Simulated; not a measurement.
Single-point calculation of BH$_{3}$O

BH$_{3}$O, computed with RKS PBE-D4/def2-TZVPP.

The geometry comes from this level: PBE0-D4/def2-TZVP.

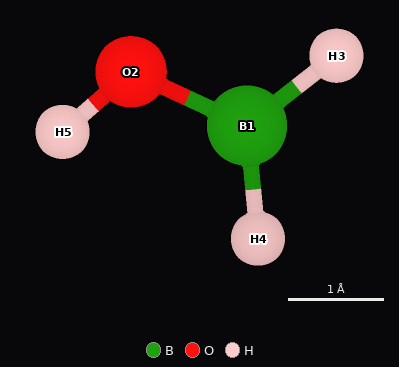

The input geometry (ball-and-stick view, seen on its broad side; atoms are numbered from 1 in the order of the input). Bond lengths as drawn: B–H 1.20 Å, B–O 1.35 Å and H–O 0.96 Å.

Summary:

| quantity | value |
| --- | --- |
| outcome | converged |
| total energy | −2770.6749 eV |
| mean-field energy | −2770.6424 eV |
| dispersion energy | −0.0325 eV |
| SCF solution under orbital rotations | stable |
| hardware | 4 threads of Intel Xeon @ 2.50GHz, 180 GiB of memory available, shared host |
| wall time | 1.1 s (CPU time 2.1 s) |
| peak memory | 0.4 GiB |

Input:
```yaml
crystal:
  periodic: [false, false, false]
  atoms:
    - {symbol: B, position_ang: [-0.028416, -0.803623, -0.802183]}
    - {symbol: O, position_ang: [-0.166628, 0.102468, -1.790366]}
    - {symbol: H, position_ang: [1.078696, -0.984952, -0.387490]}
    - {symbol: H, position_ang: [-0.984633, -1.390937, -0.371838]}
    - {symbol: H, position_ang: [-1.073586, 0.211083, -2.087767]}
basis:
  gaussian: {orbitals: def2-TZVPP}
hamiltonian: {xc: pbe, dispersion: d4}
```

Launched with:
```bash
dft run in.yaml --threads 4 --pin off --events-out ev --progress --plain --max-ram 9574MiB
```

Log:
```
Functional definition: PBE
  name "PBE"
  cite "Perdew, Burke & Ernzerhof, Phys. Rev. Lett. 77, 3865 (1996) doi:10.1103/PhysRevLett.77.3865"
  parent pbe
  parameter kappa = 0.804
  parameter beta = 0.06672455060314922
  exchange = pbe_x(kappa = kappa, mu = beta*pi^2/3)
  correlation = pbe_c(beta = beta)
497 factors; their error is unknown
mean field evaluation 1: about -2765.4512 eV, gradient 5.4e1 eV
mean field evaluation 2: about -2745.5316 eV, gradient 1.1e2 eV
mean field evaluation 4: about -2770.5851 eV, gradient 4.9e0 eV
mean field evaluation 8: about -2770.6424 eV, gradient 3.1e-2 eV
mean field -2770.64236714 eV, -101.8192289836 hartree, gradient 4.3e-5 eV, S^2 0.000000; 0 other end points of the search recorded, 0 dependent functions left out
reference -2770.64240078 eV, -101.8192302198 hartree; 8, 8 occupied and 96, 96 virtual orbitals, 497 factors
Total energy: -2770.67494615 eV, -101.8204262401 hartree
```
